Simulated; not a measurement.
# Monolayer CaHBr: surface electronic structure, part 3 of 3

Aim: the bands that angle-resolved photoemission would see on monolayer CaHBr, and the vacuum level.

DFT, PBEsol, plane-wave PAW, default files, scalar-relativistic (the session's first sound run).

So far, gap on the k-mesh (eV): step 2 (relaxing the atoms) 4.08.

## Step 3: Bands by layer (continued)

Shapes are the site's partial DOS without matrix elements, which overweights lines from ligand s bands. Emission peaks, by row:

```
                        line  energy (eV)  height (%)
           Br K-beta valence       -1.548         100
Br K-beta valence, E along x       -1.648        97.7
Br K-beta valence, E along y       -1.648        97.7
Br K-beta valence, E along z       -1.448       105.4
                    Br L3-N1        -13.3         100
```

The spectra weight each projected shell by its atomic cross section (Dirac–Hartree–Slater) and angular factor, for unpolarised light with the analyser at 45° from the beam. Broadening, on top of any smearing of the DOS itself: a Gaussian of 0.45 eV and a Lorentzian of 0.2 eV plus 0.05 times the binding energy (full widths), Fermi edge at 300 K. Each atom is damped by exp[−depth/(λ cos θ)], θ = 0° from the normal, λ from the universal curve. Curves are cut 10 eV under the photon energy, above any shell that the free atom's threshold puts out of reach, or at the lower edge of the window: 11.2 eV at 21.2 eV, 21.4 eV at 60 eV, 21.4 eV at 150 eV, 21.4 eV at 1486.7 eV and 21.4 eV at 8047.8 eV. A star in tables and legends marks shells that hold the states left over by the projection (1.7 % of the filled ones), a stand-in for orbitals that the files don't project on. Dipole terms alone, which is rough above 3 keV; no background, satellites or final-state effects.

How the area divides among the shells (%):

```
shell  21.2 eV  60 eV  150 eV  1486.7 eV  8047.8 eV
Br 4s      0.0    9.0     7.0       15.7       41.8
Br 4p     86.2   21.6    14.0       35.0       36.7
Ca 3p      0.0   61.8    77.8       48.7       20.7
 H 1s     13.6    6.6     0.7        0.0        0.0
```

Regions along c: top from 11.1 to 16.7 Å, middle from 9.6 to 10.7 Å. The top region's edge passes close to a layer, so the weights are only a guide.

States with weight above 0.08 nearest the zero at M of the zone, within the window kept, -3.7 to 6.7 eV (levels that the program groups as degenerate share a row):

```
E (eV)  weight, total  weight, top  weight, middle
 -2.48           2.00         0.97            0.02
 -2.48           2.00         0.98            0.00
 -1.40           2.00         0.92            0.05
 -0.93           2.00         0.15            1.31
  4.59           2.00         0.56            0.61
  6.29           2.00         0.84            0.10
```

States with weight above 0.08 nearest the zero at Γ of the zone, within the window kept, -3.7 to 6.7 eV (levels that the program groups as degenerate share a row):

```
E (eV)  weight, total  weight, top  weight, middle
 -3.73           1.00         0.20            0.41
 -2.02           1.00         0.47            0.02
 -0.77           2.00         0.99            0.00
 -0.75           2.00         0.99            0.00
 -0.53           1.00         0.36            0.24
 -0.01           1.00         0.12            0.53
  4.07           1.00         0.41            0.03
  4.80           1.00         0.37            0.08
  5.45           1.00         0.42            0.09
  5.64           1.00         0.46            0.03
```

States with weight above 0.08 nearest the zero at X of the zone, within the window kept, -3.7 to 6.7 eV (levels that the program groups as degenerate share a row):

```
E (eV)  weight, total  weight, top  weight, middle
 -3.19           2.00         0.84            0.21
 -1.76           2.00         0.71            0.39
 -0.73           2.00         0.98            0.01
 -0.51           2.00         0.54            0.71
  4.68           2.00         0.69            0.28
  5.79           2.00         0.58            0.37
  6.22           2.00         0.83            0.09
```

The largest force component on a free atom is 0.053 eV/Å, a little over the usual target of 0.03 eV/Å.

## Step 4: With spin–orbit coupling

This step: DFT, PBEsol, plane-wave PAW, default files, with spin-orbit coupling.

Spin–orbit coupling splits and shifts levels of heavy atoms, so the bands are solved again with spinors.

input.yaml

```yaml
crystal:
  lattice:
    - [3.7265688468, 0.0, 0.0]
    - [0.0, 3.7265688468, 0.0]
    - [0.0, 0.0, 20.22126]
  atoms:
    - { symbol: Br, position: [0.5, 0.0, 0.6298974554] }
    - { symbol: Ca, position: [0.0, 0.5, 0.5631883236] }
    - { symbol: H, position: [0.5, 0.5, 0.5] }
    - { symbol: H, position: [0.0, 0.0, 0.5] }
    - { symbol: Ca, position: [0.5, 0.0, 0.4368116764] }
    - { symbol: Br, position: [0.0, 0.5, 0.3701025446] }
kpoints:
  mp_grid: { grid: [8, 8, 1] }
  band_path:
    path: [[0.5, 0.5, 0.0], [0.0, 0.0, 0.0], [0.5, 0.0, 0.0], [0.5, 0.5, 0.0]]
    npoints: 20
scf:
  occupations: { method: fermi_dirac, width: 0.02 }
  n_extra_bands: 16
hamiltonian:
  xc: pbesol
  pseudopotentials: { kind: paw_fr }
output:
  forces: true
  write_potential: true
  volumetric_format: []
  fatbands: true
magnetization:
  noncollinear: true
  spin_orbit: true
```

The run is started by

```sh
> dft run input.yaml --threads 2 --pin off --max-ram 4096MiB --backend cpu --events-out ev --progress --plain --runs-dir out
```

Numbers of over 12 decimals in the logs are rounded to 6 here.

Log:

```text
[...]
non-collinear run that drives no moment, with spin-orbit: no starting moment large enough to seed its density (crystal.atoms[].spin), no starting occupations that ask for one, no magnetisation constraint and no magnetic field, so the semilocal B_xc is pinned to zero
Crystal: 6 atoms, lattice volume = 280.819 Å³
Basis set: ecut = 420 eV, 5499 PW (Γ), exchange–correlation on 50×50×288 points (8 copies of the dense FFT grid, shifted against one another)
Bands: 52, of which v1, the nominal top of the filled ones, is band 36 counted from 1 (35 counted from 0)
Symmetry: 16 space group operations + 16 with time reversal
[...]
k-points: 15 of 64
Projection manifold: j_resolved (fully-relativistic pseudo-atomic orbitals)
[...]
SCF iter   1: F=—  HF=-9101.941714 eV  |F-HF|=—  |Δ(HF+E_count)|=         —  Δρ=2.75e-2  dr2=4.47e0  dr2_m=0.00e0 (ungated)  ethr=3.10e-3  |M|=0.00e0 ∫|m|=0.00e0 μB  |m|>n=0.0e0 m-floor=0.0e0 τ_xc=0.0e0  β_m=0.30  ⟨swp⟩=14.3  Hψ=2728  notcnv=0  defer=40
[...]
spin=Noncollinear: Resta preconditioning applied to the charge; magnetization (m_x, m_y, m_z) channels mix plain (no charge-response kernel on spin).
SCF iter   2: F=—  HF=-9101.005482 eV  |F-HF|=—  |Δ(HF+E_count)|=   9.36e-1  Δρ=1.69e-2  dr2=1.24e0  dr2_m=0.00e0 (ungated)  ethr=3.10e-3  |M|=0.00e0 ∫|m|=0.00e0 μB  |m|>n=0.0e0 m-floor=0.0e0 τ_xc=0.0e0  β_m=0.46  ⟨swp⟩=2.9  Hψ=635  notcnv=0  defer=150
[...]
SCF iter   8: F=-9100.646586 eV  HF=-9100.646586 eV  |F-HF|=1.22e-8  |Δ(HF+E_count)|=   1.13e-6  Δρ=3.06e-6  dr2=2.35e-8  dr2_m=0.00e0 (ungated)  ethr=2.78e-10  |M|=0.00e0 ∫|m|=0.00e0 μB  |m|>n=0.0e0 m-floor=0.0e0 τ_xc=0.0e0  ⟨swp⟩=26.5  Hψ=4091  notcnv=0
SCF 1 converged in 8 iterations: F = -9100.646586 eV  dr2 = 2.35e-8
[...]
SCF converged after 8 iterations
Magnetization: |M| = 0.0000 μB,  M = (+0.0000, +0.0000, +0.0000) μB
Absolute magnetization: 0.0000 μB (∫|m|)
  site 0: m = (+0.0000, +0.0000, +0.0000) μB, |m| = 0.0000 μB  (R = 1.22 Å)
  site 1: m = (+0.0000, +0.0000, +0.0000) μB, |m| = 0.0000 μB  (R = 0.93 Å)
  site 2: m = (+0.0000, +0.0000, +0.0000) μB, |m| = 0.0000 μB  (R = 0.93 Å)
  site 3: m = (+0.0000, +0.0000, +0.0000) μB, |m| = 0.0000 μB  (R = 0.93 Å)
  site 4: m = (+0.0000, +0.0000, +0.0000) μB, |m| = 0.0000 μB  (R = 0.93 Å)
  site 5: m = (+0.0000, +0.0000, +0.0000) μB, |m| = 0.0000 μB  (R = 1.22 Å)
Free energy (F): -9100.646586 eV
[...]
Internal energy: -9100.646586 eV  (E = F + TS)
E sigma→0 (E₀):  -9100.646586 eV
Fermi energy:    -0.225433 eV
[...]
--- Forces (eV/Å), atoms counted from 1 ---
  atom   1  Br     0.00000000     0.00000000     0.05247796
  atom   2  Ca    -0.00000000     0.00000000     0.05182772
  atom   3  H      0.00000000     0.00000000    -0.00000000
  atom   4  H      0.00000000     0.00000000     0.00000000
  atom   5  Ca     0.00000000     0.00000000    -0.05182772
  atom   6  Br    -0.00000000     0.00000000    -0.05247796
  max |Σ_I F_I| component: 6.94e-18 eV/Å
--- Band table (eV; the first three rows and the last of 15) ---
  k-point 0: bands = [... 32 lower, -2.7289, -2.7289, -2.2862, -2.2862, 1.7894, 1.7894, 2.5184, 2.5184, ... 12 higher]
  k-point 1: bands = [... 32 lower, -2.6326, -2.6326, -2.2755, -2.2755, 2.0523, 2.0523, 2.6490, 2.6490, ... 12 higher]
  k-point 2: bands = [... 32 lower, -2.5962, -2.5962, -2.4457, -2.4457, 2.3890, 2.3890, 2.4315, 2.4315, ... 12 higher]
  k-point 14: bands = [... 32 lower, -3.2084, -3.2084, -3.2084, -3.2084, 2.3086, 2.3086, 2.3086, 2.3086, ... 12 higher]
```

It took 2.7 min on 2 threads of Arm Neoverse V2, shared host; peak memory 1.3 GiB.

Numbers from this step:

* free energy: -9100.6466 eV
* Fermi energy: -0.2254 eV
* gap on the k-mesh: 4.065 eV
* gap on the path: 4.052 eV
* least direct gap on the path: 4.076 eV
* valence top on path: 0.0131 eV
* ionisation potential, upper face: 6.764 eV
* upper vacuum level less the lowest empty level (Kohn–Sham affinity): 2.699 eV
* ionisation potential, lower face: 6.764 eV

The electronic bands at the labelled points (eV, zero at the valence-band maximum; v1 is the highest filled band, c1 the lowest empty one):

```
point     v4     v3     v2     v1
    M  -0.93  -0.93  -0.93  -0.93
    Γ  -0.45  -0.45  -0.01  -0.01
    X  -0.47  -0.47  -0.47  -0.47
    M  -0.93  -0.93  -0.93  -0.93
```

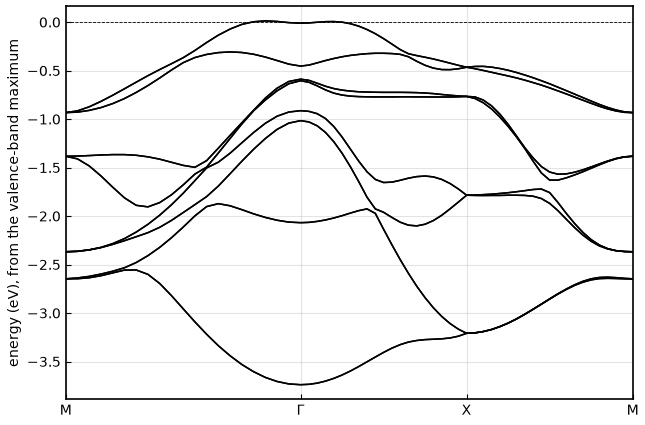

Electronic bands along the path.

Side by side:

```
                                                                quantity  this run  base run  difference
                                   ionisation potential, upper face (eV)    6.7639    6.7695    -0.00560
upper vacuum level less the lowest empty level (Kohn–Sham affinity) (eV)     2.699    2.7005    -0.00150
                                                  gap on the k-mesh (eV)    4.0649    4.0690    -0.00414
```

## Step 5: Density and potential on the grid

This step: DFT, PBEsol, plane-wave PAW, default files, scalar-relativistic.

The density, the localisation function and the potential are written on the grid, to look at the bonding.

Changes to input.yaml since step 4:

```diff
@@ -14,18 +14,13 @@
   mp_grid: { grid: [8, 8, 1] }
-  band_path:
-    path: [[0.5, 0.5, 0.0], [0.0, 0.0, 0.0], [0.5, 0.0, 0.0], [0.5, 0.5, 0.0]]
-    npoints: 20
 scf:
   occupations: { method: fermi_dirac, width: 0.02 }
-  n_extra_bands: 16
+  n_extra_bands: 8
 hamiltonian:
   xc: pbesol
-  pseudopotentials: { kind: paw_fr }
+  pseudopotentials: { kind: paw }
 output:
   forces: true
+  write_density: true
   write_potential: true
-  volumetric_format: []
-  fatbands: true
-magnetization:
-  noncollinear: true
-  spin_orbit: true
+  elf: true
+  volumetric_format: npy
```

Log:

```text
[...]
Crystal: 6 atoms, lattice volume = 280.819 Å³
Basis set: ecut = 420 eV, 5499 PW (Γ), exchange–correlation on 50×50×288 points (8 copies of the dense FFT grid, shifted against one another)
Bands: 26, of which v1, the nominal top of the filled ones, is band 18 counted from 1 (17 counted from 0)
Symmetry: 16 space group operations
[...]
k-points: 15 of 64
[...]
SCF iter   1: F=—  HF=-9099.882599 eV  |F-HF|=—  |Δ(HF+E_count)|=         —  Δρ=3.33e-3  dr2=2.63e-2  ethr=1.77e-3  ⟨swp⟩=16.6  Hψ=3415  notcnv=0  defer=2
[...]
SCF iter   7: F=-9099.874868 eV  HF=-9099.874868 eV  |F-HF|=8.44e-9  |Δ(HF+E_count)|=   6.77e-8  Δρ=1.56e-6  dr2=1.86e-8  ethr=2.78e-10  ⟨swp⟩=18.6  Hψ=3287  notcnv=0
SCF 1 converged in 7 iterations: F = -9099.874868 eV  dr2 = 1.86e-8
[...]
SCF converged after 7 iterations
Free energy (F): -9099.874868 eV
[...]
Internal energy: -9099.874868 eV  (E = F + TS)
E sigma→0 (E₀):  -9099.874868 eV
Fermi energy:    -0.228457 eV
[...]
--- Forces (eV/Å), atoms counted from 1 ---
  atom   1  Br     0.00000000     0.00000000     0.05103358
  atom   2  Ca    -0.00000000     0.00000000     0.05330297
  atom   3  H      0.00000000     0.00000000    -0.00000000
  atom   4  H     -0.00000000     0.00000000     0.00000000
  atom   5  Ca     0.00000000     0.00000000    -0.05330297
  atom   6  Br    -0.00000000     0.00000000    -0.05103358
  max |Σ_I F_I| component: 6.31e-30 eV/Å
--- Band table (eV; the first three rows and the last of 15) ---
  k-point 0: bands = [... 14 lower, -3.0324, -3.0324, -2.8104, -2.2873, 1.7884, 2.5171, 3.1654, 3.3595, ... 4 higher]
  k-point 1: bands = [... 14 lower, -3.0435, -3.0250, -2.6882, -2.2806, 2.0514, 2.6474, 2.8285, 3.2527, ... 4 higher]
  k-point 2: bands = [... 14 lower, -3.0335, -3.0113, -2.6426, -2.4543, 2.3890, 2.4295, 3.0792, 3.1891, ... 4 higher]
  k-point 14: bands = [... 14 lower, -3.6829, -3.6829, -3.2104, -3.2104, 2.3082, 2.3082, 4.0105, 4.0105, ... 4 higher]
```

Wall time 3.5 s (2 threads); peak memory 0.49 GiB.

This step gave:

```
free energy                                                         : -9099.8749 eV
Fermi energy                                                        : -0.2285 eV
gap on the k-mesh                                                   : 4.069 eV
ionisation potential, upper face                                    : 6.769 eV
upper vacuum level less the lowest empty level (Kohn–Sham affinity) : 2.700 eV
ionisation potential, lower face                                    : 6.769 eV
```

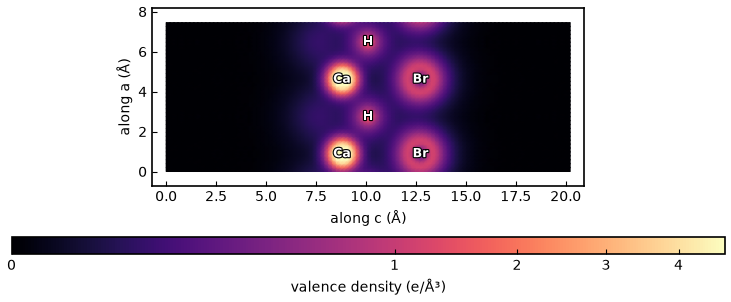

Valence density in the ca plane at fractional y = 0.000, with atoms of Br and H and Ca within 0.2 Å of it. It is the smooth field of the valence electrons, not physical close to the nuclei. The map starts off the cell's origin, so that atoms lie inside it. The colour scale is stretched toward low values.

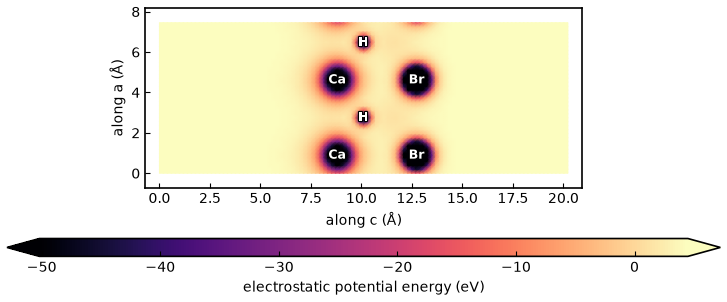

Electrostatic potential energy in the ca plane at fractional y = 0.000, with atoms of Br and H and Ca within 0.2 Å of it. With pseudopotentials it is smooth inside the atoms' cores, unlike the true potential. The map starts off the cell's origin, so that atoms lie inside it.

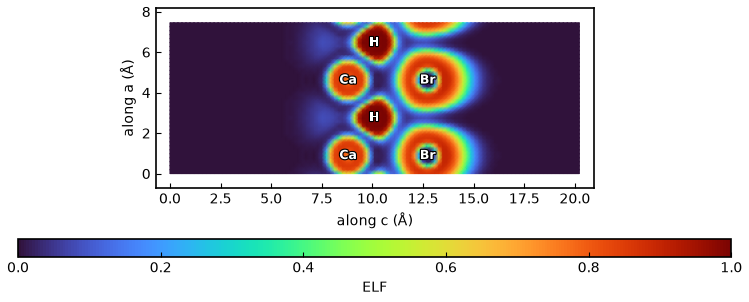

ELF in the ca plane at fractional y = 0.000, with atoms of Br and H and Ca within 0.2 Å of it. It is the smooth field of the valence electrons, not physical close to the nuclei. The map starts off the cell's origin, so that atoms lie inside it.

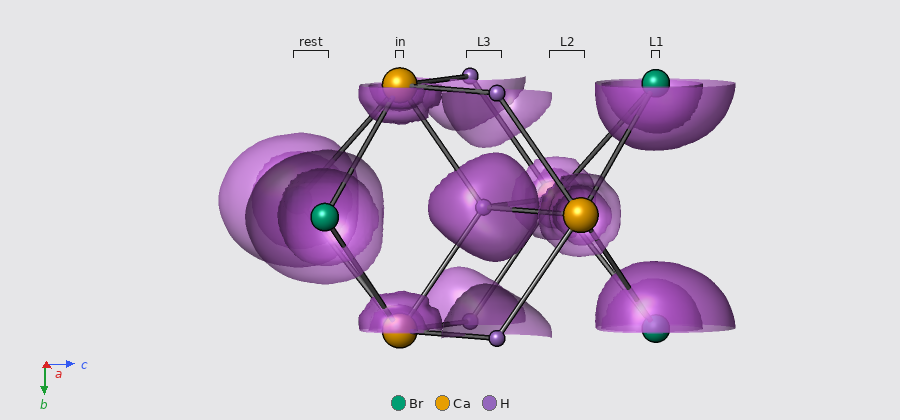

Surface of ELF = 0.85.

## Step 6: Spin texture

This step: DFT, PBEsol, plane-wave PAW, default files, with spin-orbit coupling.

Spinor states on a small grid round the zone centre. With an inversion centre and no moments every level is a pair of opposite spins, so no net spin is expected.

Changes to input.yaml since step 5:

```diff
@@ -14,13 +14,27 @@
   mp_grid: { grid: [8, 8, 1] }
+  band_path:
+    path:
+      - [-0.1482755, -0.1482755, 0.0]
+      - [-0.1112066, -0.1482755, 0.0]
+      - [-0.0741377, -0.1482755, 0.0]
+      - [-0.0370689, -0.1482755, 0.0]
+      - [0.0, -0.1482755, 0.0]
+      - [0.0370689, -0.1482755, 0.0]
+      # [... 73 more points ...]
+      - [0.1112066, 0.1482755, 0.0]
+      - [0.1482755, 0.1482755, 0.0]
+    npoints: 1
 scf:
   occupations: { method: fermi_dirac, width: 0.02 }
-  n_extra_bands: 8
+  n_extra_bands: 16
 hamiltonian:
   xc: pbesol
-  pseudopotentials: { kind: paw }
+  pseudopotentials: { kind: paw_fr }
 output:
   forces: true
-  write_density: true
   write_potential: true
-  elf: true
-  volumetric_format: npy
+  volumetric_format: []
+  fatbands: true
+magnetization:
+  noncollinear: true
+  spin_orbit: true
```

Log:

```text
[...]
Crystal: 6 atoms, lattice volume = 280.819 Å³
Basis set: ecut = 420 eV, 5499 PW (Γ), exchange–correlation on 50×50×288 points (8 copies of the dense FFT grid, shifted against one another)
Bands: 52, of which v1, the nominal top of the filled ones, is band 36 counted from 1 (35 counted from 0)
Symmetry: 16 space group operations + 16 with time reversal
[...]
k-points: 15 of 64
Projection manifold: j_resolved (fully-relativistic pseudo-atomic orbitals)
[...]
SCF iter   1: F=—  HF=-9101.941714 eV  |F-HF|=—  |Δ(HF+E_count)|=         —  Δρ=2.75e-2  dr2=4.47e0  dr2_m=0.00e0 (ungated)  ethr=3.10e-3  |M|=0.00e0 ∫|m|=0.00e0 μB  |m|>n=0.0e0 m-floor=0.0e0 τ_xc=0.0e0  β_m=0.30  ⟨swp⟩=14.3  Hψ=2728  notcnv=0  defer=40
[...]
SCF iter   8: F=-9100.646586 eV  HF=-9100.646586 eV  |F-HF|=1.22e-8  |Δ(HF+E_count)|=   1.13e-6  Δρ=3.06e-6  dr2=2.35e-8  dr2_m=0.00e0 (ungated)  ethr=2.78e-10  |M|=0.00e0 ∫|m|=0.00e0 μB  |m|>n=0.0e0 m-floor=0.0e0 τ_xc=0.0e0  ⟨swp⟩=26.5  Hψ=4091  notcnv=0
SCF 1 converged in 8 iterations: F = -9100.646586 eV  dr2 = 2.35e-8
[...]
SCF converged after 8 iterations
Magnetization: |M| = 0.0000 μB,  M = (+0.0000, +0.0000, +0.0000) μB
Absolute magnetization: 0.0000 μB (∫|m|)
  site 0: m = (+0.0000, +0.0000, +0.0000) μB, |m| = 0.0000 μB  (R = 1.22 Å)
  site 1: m = (+0.0000, +0.0000, +0.0000) μB, |m| = 0.0000 μB  (R = 0.93 Å)
  site 2: m = (+0.0000, +0.0000, +0.0000) μB, |m| = 0.0000 μB  (R = 0.93 Å)
  site 3: m = (+0.0000, +0.0000, +0.0000) μB, |m| = 0.0000 μB  (R = 0.93 Å)
  site 4: m = (+0.0000, +0.0000, +0.0000) μB, |m| = 0.0000 μB  (R = 0.93 Å)
  site 5: m = (+0.0000, +0.0000, +0.0000) μB, |m| = 0.0000 μB  (R = 1.22 Å)
Free energy (F): -9100.646586 eV
[...]
Internal energy: -9100.646586 eV  (E = F + TS)
E sigma→0 (E₀):  -9100.646586 eV
Fermi energy:    -0.225433 eV
[...]
--- Forces (eV/Å), atoms counted from 1 ---
  atom   1  Br     0.00000000     0.00000000     0.05247796
  atom   2  Ca    -0.00000000     0.00000000     0.05182772
  atom   3  H      0.00000000     0.00000000    -0.00000000
  atom   4  H      0.00000000     0.00000000     0.00000000
  atom   5  Ca     0.00000000     0.00000000    -0.05182772
  atom   6  Br    -0.00000000     0.00000000    -0.05247796
  max |Σ_I F_I| component: 6.94e-18 eV/Å
--- Band table (eV; the first three rows and the last of 15) ---
  k-point 0: bands = [... 32 lower, -2.7289, -2.7289, -2.2862, -2.2862, 1.7894, 1.7894, 2.5184, 2.5184, ... 12 higher]
  k-point 1: bands = [... 32 lower, -2.6326, -2.6326, -2.2755, -2.2755, 2.0523, 2.0523, 2.6490, 2.6490, ... 12 higher]
  k-point 2: bands = [... 32 lower, -2.5962, -2.5962, -2.4457, -2.4457, 2.3890, 2.3890, 2.4315, 2.4315, ... 12 higher]
  k-point 14: bands = [... 32 lower, -3.2084, -3.2084, -3.2084, -3.2084, 2.3086, 2.3086, 2.3086, 2.3086, ... 12 higher]
```

It took 3.4 min on 2 threads; peak memory 1.5 GiB.

This step gave:

| Quantity | Value |
| --- | --- |
| free energy | -9100.6466 eV |
| Fermi energy | -0.2254 eV |
| gap on the k-mesh | 4.065 eV |
| ionisation potential, upper face | 6.764 eV |
| upper vacuum level less the lowest empty level (Kohn–Sham affinity) | 2.699 eV |
| ionisation potential, lower face | 6.764 eV |

The spin that the program lists for each member of a degenerate pair is arbitrary, and the pair's sum vanishes, so no texture is drawn.

## Step 7: Results

```json
{"ionisation potential": "6.77 eV", "electron affinity (Kohn–Sham)": "2.70 eV"}
```

The valence top of monolayer CaHBr lies 6.77 eV below the vacuum and the lowest empty level 2.70 eV without spin–orbit coupling (6.76 and 2.70 eV with it). The gap on the path is nearly direct (the least direct gap, at Γ, is within 0.03 eV). At 21.2 eV the valence spectrum has its highest listed peaks within 10.8 eV at 0.7 eV (Br 4p) and 1.7 eV (Br 4p). At 1486.7 eV the valence spectrum has its highest listed peak within 13 eV at 1.7 eV (Br 4p), and the deeper Ca 3p line at 19.4 eV is higher still (without the spin–orbit splitting that a measurement shows). The shell named is the one with most of the intensity, cross sections included, not always the one with most states there. In the main run, from 1486.7 eV towards hard X-rays the Br 4s share grows by 26 points, as its cross section falls more slowly with photon energy than those of the shells it gains on. With spin-orbit coupling on, the ionisation potential stays within 0.02 eV. The affinity uses the Kohn–Sham gap, which is too small, so the true affinity is lower and the true ionisation potential usually higher.

[Logs are printed without paths, hosts, clocks, repeated set-up lines and the standing remarks that a program may print on its own settings, such as how far it seeks lower states.]

[Hosts, paths, dates, database ids (printed as entryN), source tags and the programs' standing remarks are cut or masked in the printed files.]

[Maps of the electrostatic potential energy from the program leave out the sawtooth potential of an applied field or a dipole correction, so their vacuum need not be flat; work functions include it.]
